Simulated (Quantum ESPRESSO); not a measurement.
# Carriers in LiF, part 2 of 5

Wanted: the gap, valleys, effective masses and constant-relaxation-time transport of LiF.

Quantum ESPRESSO 7.5; DFT LDA, scalar-relativistic, plane waves, PseudoDojo stringent norm-conserving pseudopotentials.

So far, gap on the ground-state mesh (eV): step 2 (a first look on a coarse mesh) 7.63.

### 3. Relaxing the structure

Band edges move by tens of meV for each per cent of volume, so cell and ions are relaxed before anything is read from the bands.

Contents of relax.in:

```
&CONTROL
  calculation   = 'vc-relax'
  prefix        = 'x'
  outdir        = './tmp'
  pseudo_dir    = './pseudo'
  tprnfor       = .true.
  tstress       = .true.
  forc_conv_thr = 2.0d-05
  etot_conv_thr = 1.0d-07
  nstep         = 40
/
&SYSTEM
  ibrav       = 0
  nat         = 4
  ntyp        = 2
  ecutwfc     = 96.0
  occupations = 'fixed'
  nbnd        = 12
/
&ELECTRONS
  conv_thr         = 1.0d-11
  mixing_beta      = 0.7
  electron_maxstep = 100
/
&IONS
/
&CELL
  press_conv_thr = 0.1
/
ATOMIC_SPECIES
 Li      6.9400  Li.upf
 F      18.9984  F.upf
CELL_PARAMETERS angstrom
     3.060940087    0.000000000    0.000000000
    -1.530470043    2.650851875    0.000000000
     0.000000000    0.000000000    4.807325000
ATOMIC_POSITIONS crystal
 Li     0.333333333   0.666666667   0.381154000
 Li     0.666666667   0.333333333   0.881154000
 F      0.333333333   0.666666667   0.993844000
 F      0.666666667   0.333333333   0.493844000
K_POINTS automatic
 9 9 4 0 0 0
```

Run with:

```
> OMP_NUM_THREADS=1 mpirun -n 4 pw.x -nk 4 -in relax.in > relax.out
```

The program printed:

```text
[banner, memory and clock lines left out]
Program PWSCF v.7.5

     Message from routine setup:
     using ibrav=0 with symmetry is DISCOURAGED, use correct ibrav instead

     G-vector sticks info

     bravais-lattice index     =            0
     lattice parameter (alat)  =       5.7843  a.u.
     unit-cell volume          =     263.2330 (a.u.)^3
     number of atoms/cell      =            4
     number of atomic types    =            2
     number of electrons       =        20.00
     number of Kohn-Sham states=           12
     kinetic-energy cutoff     =      96.0000  Ry
     charge density cutoff     =     384.0000  Ry
     scf convergence threshold =      1.0E-11
     mixing beta               =       0.7000
     number of iterations used =            8  plain     mixing
     energy convergence thresh.=      1.0E-07
     force convergence thresh. =      2.0E-05
     press convergence thresh. =      1.0E-01
     Exchange-correlation= SLA  PW   NOGX NOGC
                           (   1   4   0   0   0   0   0)
     nstep                     =           40

     celldm(1)=   5.784338  celldm(2)=   0.000000  celldm(3)=   0.000000
     celldm(4)=   0.000000  celldm(5)=   0.000000  celldm(6)=   0.000000

     crystal axes: (cart. coord. in units of alat)
               a(1) = (   1.000000   0.000000   0.000000 )
               a(2) = (  -0.500000   0.866025   0.000000 )
               a(3) = (   0.000000   0.000000   1.570539 )

     reciprocal axes: (cart. coord. in units 2 pi/alat)
               b(1) = (  1.000000  0.577350 -0.000000 )
               b(2) = (  0.000000  1.154701  0.000000 )
               b(3) = (  0.000000 -0.000000  0.636724 )

     PseudoPot. # 1 for Li read from file:
     ./pseudo/Li.upf
     Pseudo is Norm-conserving, Zval =  3.0
     Using radial grid of 1944 points,  4 beta functions with:
                l(1) =   0
                l(2) =   0
                l(3) =   1
                l(4) =   1

     PseudoPot. # 2 for F  read from file:
     ./pseudo/F.upf
     Pseudo is Norm-conserving + core correction, Zval =  7.0
     Using radial grid of  824 points,  5 beta functions with:
                l(1) =   0
                l(2) =   0
                l(3) =   1
                l(4) =   1
                l(5) =   2

     atomic species   valence    mass     pseudopotential
     Li                3.00     6.94000     Li( 1.00)
     F                 7.00    18.99840     F ( 1.00)

     12 Sym. Ops. (no inversion) found ( 6 have fractional translation)

   Cartesian axes

     site n.     atom                  positions (alat units)
         1        Li     tau(   1) = (  -0.0000000   0.5773503   0.5986171  )
         2        Li     tau(   2) = (   0.5000000   0.2886751   1.3838865  )
         3        F      tau(   3) = (  -0.0000000   0.5773503   1.5608705  )
         4        F      tau(   4) = (   0.5000000   0.2886751   0.7756011  )

     number of k points=    36
                       cart. coord. in units 2pi/alat
        k(    1) = (   0.0000000   0.0000000   0.0000000), wk =   0.0061728
        k(    2) = (   0.0000000   0.0000000   0.1591810), wk =   0.0123457
        k(    3) = (   0.0000000   0.0000000  -0.3183621), wk =   0.0061728
        k(    4) = (   0.0000000   0.1283001   0.0000000), wk =   0.0370370
        k(    5) = (   0.0000000   0.1283001   0.1591810), wk =   0.0740741
        k(    6) = (   0.0000000   0.1283001  -0.3183621), wk =   0.0370370
        k(    7) = (   0.0000000   0.2566001   0.0000000), wk =   0.0370370
        k(    8) = (   0.0000000   0.2566001   0.1591810), wk =   0.0740741
        k(    9) = (   0.0000000   0.2566001  -0.3183621), wk =   0.0370370
        k(   10) = (   0.0000000   0.3849002   0.0000000), wk =   0.0370370
        k(   11) = (   0.0000000   0.3849002   0.1591810), wk =   0.0740741
        k(   12) = (   0.0000000   0.3849002  -0.3183621), wk =   0.0370370
        k(   13) = (   0.0000000   0.5132002   0.0000000), wk =   0.0370370
        k(   14) = (   0.0000000   0.5132002   0.1591810), wk =   0.0740741
        k(   15) = (   0.0000000   0.5132002  -0.3183621), wk =   0.0370370
        k(   16) = (   0.1111111   0.1924501   0.0000000), wk =   0.0370370
[...]
Dense  grid:    33417 G-vectors     FFT dimensions: (  40,  40,  60)

     Initial potential from superposition of free atoms

     starting charge      19.9907, renormalised to      20.0000
     Starting wfcs are   12 randomized atomic wfcs

     per-process dynamical memory:    29.4 Mb

     Self-consistent Calculation

     iteration #  1     ecut=    96.00 Ry     beta= 0.70
     Davidson diagonalization with overlap
     ethr =  1.00E-02,  avg # of iterations =  4.9

     total energy              =    -127.56471587 Ry
     estimated scf accuracy    <       0.32390027 Ry

     iteration #  2     ecut=    96.00 Ry     beta= 0.70
     Davidson diagonalization with overlap
     ethr =  1.62E-03,  avg # of iterations =  2.2

     total energy              =    -127.65665742 Ry
     estimated scf accuracy    <       0.24033801 Ry

     iteration #  3     ecut=    96.00 Ry     beta= 0.70
     Davidson diagonalization with overlap
     ethr =  1.20E-03,  avg # of iterations =  2.0

     total energy              =    -127.70352412 Ry
     estimated scf accuracy    <       0.00157302 Ry

     iteration #  4     ecut=    96.00 Ry     beta= 0.70
     Davidson diagonalization with overlap
     ethr =  7.87E-06,  avg # of iterations =  3.0

     total energy              =    -127.70358615 Ry
     estimated scf accuracy    <       0.00036887 Ry

     iteration #  5     ecut=    96.00 Ry     beta= 0.70
     Davidson diagonalization with overlap
     ethr =  1.84E-06,  avg # of iterations =  2.0

     total energy              =    -127.70366123 Ry
     estimated scf accuracy    <       0.00000156 Ry

     iteration #  6     ecut=    96.00 Ry     beta= 0.70
     Davidson diagonalization with overlap
     ethr =  7.82E-09,  avg # of iterations =  1.6

     total energy              =    -127.70366131 Ry
     estimated scf accuracy    <       0.00000013 Ry

     iteration #  7     ecut=    96.00 Ry     beta= 0.70
     Davidson diagonalization with overlap
     ethr =  6.62E-10,  avg # of iterations =  2.0

     total energy              =    -127.70366134 Ry
     estimated scf accuracy    <       0.00000001 Ry

     iteration #  8     ecut=    96.00 Ry     beta= 0.70
     Davidson diagonalization with overlap
     ethr =  6.06E-11,  avg # of iterations =  2.0

     total energy              =    -127.70366134 Ry
     estimated scf accuracy    <          7.0E-10 Ry

[...]
1        Li     tau(   1) = (  -0.0000000   0.5713119   0.5835578  )
         2        Li     tau(   2) = (   0.4947707   0.2856560   1.3429579  )
         3        F      tau(   3) = (  -0.0000000   0.5713119   1.5047895  )
         4        F      tau(   4) = (   0.4947707   0.2856560   0.7453894  )

     number of k points=    36
                       cart. coord. in units 2pi/alat
[...]
k(   29) = (   0.2245709   0.3889683   0.1646036), wk =   0.0740741
        k(   30) = (   0.2245709   0.3889683  -0.3292072), wk =   0.0370370
        k(   31) = (   0.2245709   0.5186244   0.0000000), wk =   0.0740741
        k(   32) = (   0.2245709   0.5186244   0.1646036), wk =   0.1481481
        k(   33) = (   0.2245709   0.5186244  -0.3292072), wk =   0.0740741
        k(   34) = (   0.3368564   0.5834524   0.0000000), wk =   0.0123457
        k(   35) = (   0.3368564   0.5834524   0.1646036), wk =   0.0246914
        k(   36) = (   0.3368564   0.5834524  -0.3292072), wk =   0.0123457

     Dense  grid:    31657 G-vectors     FFT dimensions: (  36,  36,  60)

     Initial potential from superposition of free atoms

     starting charge      19.9907, renormalised to      20.0000
     Starting wfcs are   12 randomized atomic wfcs

     per-process dynamical memory:    29.8 Mb

     Self-consistent Calculation

[...]
total energy              =    -127.70516213 Ry
[...]
iteration #  5     ecut=    96.00 Ry     beta= 0.70
     Davidson diagonalization with overlap
     ethr =  6.13E-07,  avg # of iterations =  2.1

     total energy              =    -127.70519465 Ry
     estimated scf accuracy    <       0.00000555 Ry

     iteration #  6     ecut=    96.00 Ry     beta= 0.70
     Davidson diagonalization with overlap
     ethr =  2.77E-08,  avg # of iterations =  1.2

     total energy              =    -127.70519495 Ry
     estimated scf accuracy    <       0.00000036 Ry

     iteration #  7     ecut=    96.00 Ry     beta= 0.70
     Davidson diagonalization with overlap
     ethr =  1.82E-09,  avg # of iterations =  2.0

     total energy              =    -127.70519508 Ry
     estimated scf accuracy    <       0.00000003 Ry

     iteration #  8     ecut=    96.00 Ry     beta= 0.70
     Davidson diagonalization with overlap
     ethr =  1.37E-10,  avg # of iterations =  2.0

     total energy              =    -127.70519509 Ry
     estimated scf accuracy    <          6.3E-11 Ry

     iteration #  9     ecut=    96.00 Ry     beta= 0.70
     Davidson diagonalization with overlap
     ethr =  3.17E-13,  avg # of iterations =  2.0

     total energy              =    -127.70519509 Ry
     estimated scf accuracy    <          1.0E-10 Ry

     iteration # 10     ecut=    96.00 Ry     beta= 0.70
     Davidson diagonalization with overlap
     ethr =  3.17E-13,  avg # of iterations =  2.0

     total energy              =    -127.70519509 Ry
     estimated scf accuracy    <          3.8E-12 Ry

     iteration # 11     ecut=    96.00 Ry     beta= 0.70
     Davidson diagonalization with overlap
     ethr =  1.00E-13,  avg # of iterations =  1.0

     total energy              =    -127.70519509 Ry
     estimated scf accuracy    <          1.7E-13 Ry

     iteration # 12     ecut=    96.00 Ry     beta= 0.70
     Davidson diagonalization with overlap
     ethr =  1.00E-13,  avg # of iterations =  1.0

     End of self-consistent calculation

[...]
k =-0.0000-0.0000-0.3292 (  3940 PWs)   bands (ev):

[...]
k =-0.0000 0.1297 0.0000 (  3963 PWs)   bands (ev):

[...]
k =-0.0000 0.1297 0.1646 (  3951 PWs)   bands (ev):

[...]
k =-0.0000 0.1297-0.3292 (  3934 PWs)   bands (ev):

[...]
k =-0.0000 0.2593 0.0000 (  3947 PWs)   bands (ev):

[...]
k =-0.0000 0.2593 0.1646 (  3951 PWs)   bands (ev):

[...]
k =-0.0000 0.2593-0.3292 (  3948 PWs)   bands (ev):

[...]
k =-0.0000 0.3890 0.0000 (  3960 PWs)   bands (ev):

[...]
k =-0.0000 0.3890 0.1646 (  3955 PWs)   bands (ev):

[...]
k =-0.0000 0.3890-0.3292 (  3948 PWs)   bands (ev):

[...]
k =-0.0000 0.5186 0.0000 (  3960 PWs)   bands (ev):

[...]
k =-0.0000 0.5186 0.1646 (  3956 PWs)   bands (ev):

[...]
k =-0.0000 0.5186-0.3292 (  3952 PWs)   bands (ev):

[...]
k = 0.1123 0.1945-0.3292 (  3940 PWs)   bands (ev):

[...]
k = 0.1123 0.3241-0.3292 (  3954 PWs)   bands (ev):

[...]
k = 0.1123 0.4538-0.3292 (  3962 PWs)   bands (ev):

[...]
k = 0.1123 0.5835 0.0000 (  3969 PWs)   bands (ev):

[...]
k = 0.1123 0.5835 0.1646 (  3969 PWs)   bands (ev):

[...]
k = 0.1123 0.5835-0.3292 (  3972 PWs)   bands (ev):

[...]
k = 0.2246 0.3890 0.0000 (  3979 PWs)   bands (ev):

[...]
k = 0.2246 0.3890 0.1646 (  3981 PWs)   bands (ev):

   -39.8605 -39.8389 -19.7510 -19.6568  -2.7391  -2.6426  -1.8553  -1.8320
    -1.5022  -1.1697   9.9039  11.3994

          k = 0.2246 0.3890-0.3292 (  3956 PWs)   bands (ev):

   -39.8497 -39.8497 -19.7071 -19.7071  -2.6040  -2.6040  -1.9559  -1.9559
    -1.2717  -1.2717  10.3689  10.3689

          k = 0.2246 0.5186 0.0000 (  3964 PWs)   bands (ev):

   -39.8517 -39.8363 -19.7190 -19.6549  -3.1327  -2.3991  -2.0230  -1.7753
    -1.5931  -1.3801  10.7578  12.2693

          k = 0.2246 0.5186 0.1646 (  3970 PWs)   bands (ev):

   -39.8493 -39.8385 -19.7125 -19.6672  -3.0005  -2.4490  -2.1662  -1.8851
    -1.4645  -1.2526  10.7972  11.6858

          k = 0.2246 0.5186-0.3292 (  3980 PWs)   bands (ev):

   -39.8438 -39.8438 -19.6927 -19.6927  -2.6905  -2.6905  -2.1375  -2.1375
    -1.2372  -1.2372  11.0289  11.0289

          k = 0.3369 0.5835 0.0000 (  3957 PWs)   bands (ev):

   -39.8420 -39.8420 -19.6818 -19.6818  -3.2249  -2.1499  -2.1499  -1.9591
    -1.4995  -1.4995  11.1975  12.5379

          k = 0.3369 0.5835 0.1646 (  3969 PWs)   bands (ev):

   -39.8419 -39.8419 -19.6846 -19.6846  -3.0584  -2.2466  -2.2466  -2.1662
    -1.3407  -1.3407  11.3235  12.2076

          k = 0.3369 0.5835-0.3292 (  3978 PWs)   bands (ev):

   -39.8418 -39.8418 -19.6874 -19.6874  -2.6323  -2.6323  -2.3172  -2.3172
    -1.2068  -1.2068  11.6851  11.6851

     highest occupied, lowest unoccupied level (ev):    -0.7883    7.0847

!    total energy              =    -127.70519509 Ry
     estimated scf accuracy    <          8.8E-16 Ry

     The total energy is the sum of the following terms:
     one-electron contribution =     -61.91705600 Ry
     hartree contribution      =      38.15403772 Ry
     xc contribution           =     -28.47739207 Ry
     ewald contribution        =     -75.46478473 Ry

     convergence has been achieved in  12 iterations

     Forces acting on atoms (cartesian axes, Ry/au):

     atom    1 type  1   force =     0.00000000    0.00000000    0.00000372
     atom    2 type  1   force =     0.00000000    0.00000000    0.00000372
     atom    3 type  2   force =    -0.00000000    0.00000000   -0.00000372
     atom    4 type  2   force =     0.00000000    0.00000000   -0.00000372

     Total force =     0.000007     Total SCF correction =     0.000000

     Computing stress (Cartesian axis) and pressure

          total   stress  (Ry/bohr**3)                   (kbar)     P=       -0.19
  -0.00000116   0.00000000  -0.00000000           -0.17        0.00       -0.00
   0.00000000  -0.00000116  -0.00000000            0.00       -0.17       -0.00
  -0.00000000  -0.00000000  -0.00000149           -0.00       -0.00       -0.22

     XML data file, charge density, pseudopotentials, collected wavefunctions
```

Elapsed: 83 s, on 4 MPI ranks of Arm Neoverse V1, shared host; peak memory 0.08 GiB; 5.6 min of CPU time.

Step by step:

```csv
step,energy less that of the first step (eV),largest force (eV/Å),volume (Å³)
1,0.0000,0.0097,39.01
2,-0.0103,0.0039,38.39
3,-0.0190,0.0067,37.51
4,-0.0204,0.0149,36.97
5,-0.0205,0.0146,37.00
6,-0.0205,0.0143,37.02
7,-0.0206,0.0140,37.03
8,-0.0208,0.0134,37.04
9,-0.0209,0.0123,37.03
10,-0.0211,0.0104,37.02
11,-0.0212,0.0069,36.98
12,-0.0212,0.0044,36.96
13,-0.0212,0.0024,36.94
14,-0.0212,0.0006,36.94
15,-0.0212,0.0001,36.94
16,-0.0209,0.0001,36.94
```

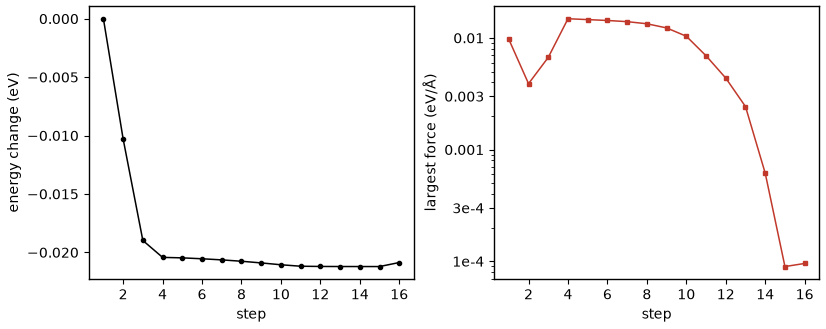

Energy and largest force along the relaxation.

```csv
"conventional cell, symmetrised",before,after,change
a (Å),3.061,3.029,-1.0 %
b (Å),3.061,3.029,-1.0 %
c (Å),4.807,4.649,-3.3 %
volume (Å³/atom),9.75,9.23,-5.3 %
```

The atoms that moved most (Å, as changes of fractional coordinates times the final cell):

```csv
atom,dx,dy,dz,length
Li2,0.000,0.000,0.014,0.014
F4,0.000,0.000,-0.014,0.014
F3,0.000,0.000,-0.014,0.014
Li1,0.000,0.000,0.014,0.014
```

Final coordinates:

```cif
data_structure
_symmetry_space_group_name_H-M 'P 1'
_symmetry_Int_Tables_number 1
_cell_length_a 3.0289
_cell_length_b 3.0289
_cell_length_c 4.6490
_cell_angle_alpha 90.000
_cell_angle_beta 90.000
_cell_angle_gamma 120.000
_cell_volume 36.94
loop_
_atom_site_label
_atom_site_type_symbol
_atom_site_fract_x
_atom_site_fract_y
_atom_site_fract_z
_atom_site_occupancy
Li1 Li 0.33333 0.66667 0.38422 1
Li2 Li 0.66667 0.33333 0.88422 1
F3 F 0.33333 0.66667 0.99078 1
F4 F 0.66667 0.33333 0.49078 1
```

This step gave:

| Quantity | Value |
| --- | --- |
| free energy | -1737.5177 eV |
| energy per atom | -434.3794 eV |
| volume per atom | 9.234 Å³ |
| pressure | -0.01867 GPa |
| gap on the ground-state mesh | 7.873 eV |

The relaxation ends with a largest force of 9.6e-5 eV/Å.

[end of part 2 of 5]

[Launcher and loader lines and one remark on files are left out of these logs.]

[Logs are printed without paths, hosts, clocks, repeated set-up lines and the standing remarks that a program may print on its own settings, such as how far it seeks lower states.]

[Hosts, paths, dates, database ids (printed as entryN), source tags and the programs' standing remarks are cut or masked in the printed files.]
